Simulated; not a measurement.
## HfS2: B_T against temperature, fitted and tested on a withheld row

System: HfS2, 1 Hf and 2 S in the cell, space group P-3m1. Cell as run: a = 3.593, b = 3.593, c = 5.946 Å, angles 90.0, 90.0, 120.0°, 3 atoms. From the study “How HfS2 (P-3m1) expands on warming”.

Method: DFT PBEsol, scalar-relativistic, plane waves, PAW; PAW set soft_1. Settings shared by all rows: cutoff 487.2 eV, 9×9×6 k-mesh, fixed occupations, search for lower states off, 3×3×2 q-mesh, PAW set soft 1. The program's warnings: phonon interpolation lacks quadrupole term and thermal expansion settings.

Quasi-harmonic; a, b, c are the run's own cell vectors.

Computed values, one withheld:

```csv
temperature (K),B_T (GPa)
0,14.95
50,14.79
100,14.51
150,14.23
200,13.94
250,13.65
298.15,13.38
300,13.37
350,13.09
400,12.82
450,12.56
500,12.31
550,12.06
600,11.82
650,11.59
700,11.36
750,11.14
800,?
```

Choose a law, fit it, and give the withheld B_T (temperature = 800 K).

**Law.** Once most modes are excited, both the growth of the volume and the vibrations' own part of the curvature go almost in proportion to T, so B_T is close to a straight line. Only rows from 300 K up are used. In symbols, B_T = c0 + c1 τ, τ = T/100 K, with B_T in GPa.

**Fit.** Least squares on 10 rows: the means are 5.25 for τ and 12.212 for the value; the sums about the means are Sxx = 20.625 and Sxy = -10.2. So c1 = Sxy/Sxx = -0.49455 and c0 = 12.212 − c1 × 5.25 = 14.8084.

```csv
temperature (K),τ,computed,fit,computed − fit
300,3,13.37,13.325,0.045
350,3.5,13.09,13.077,0.013
400,4,12.82,12.830,-0.010
450,4.5,12.56,12.583,-0.023
500,5,12.31,12.336,-0.026
550,5.5,12.06,12.088,-0.028
600,6,11.82,11.841,-0.021
650,6.5,11.59,11.594,-0.004
700,7,11.36,11.347,0.013
750,7.5,11.14,11.099,0.041
```

The modulus falls by 0.495 GPa for each 100 K, 3.7 % of its value at 300 K.

**Prediction.** At temperature = 800 K, τ = 8, so the law predicts 10.852 GPa. The computed value is 10.93 GPa, 0.078 above the prediction (0.7 % of it). The row lies beyond the fitted rows, so this is an extrapolation. The miss is 3 times the rms residual of the fit, 0.026.

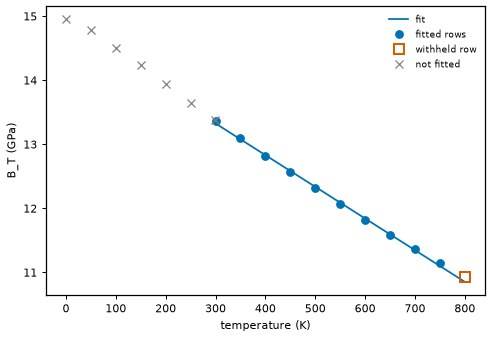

The rows, the fitted law and the withheld row.

Cost of the run (DFPT phonons and thermal expansion, PBEsol, HfS2, 3 atoms, k-mesh 9×9×6, cutoff 487.2 eV, q-mesh 3×3×2): 3 min of wall time on 1 × NVIDIA GB200 (shared by up to 2 runs) with 18 threads of Arm Neoverse V2, shared host.

[Logs are printed without paths, hosts, clocks, repeated set-up lines and the standing remarks that a program may print on its own settings, such as how far it seeks lower states.]

[Hosts, paths, dates, database ids (printed as entryN), source tags and the programs' standing remarks are cut or masked in the printed files.]

[A step with changed settings may run another functional than the one named; its input shows which.]

[Pressures of single members of a volume series are the stress at the run's cutoff; with an incomplete basis they can lie off −dE/dV of the same runs, and they are not shown converged.]
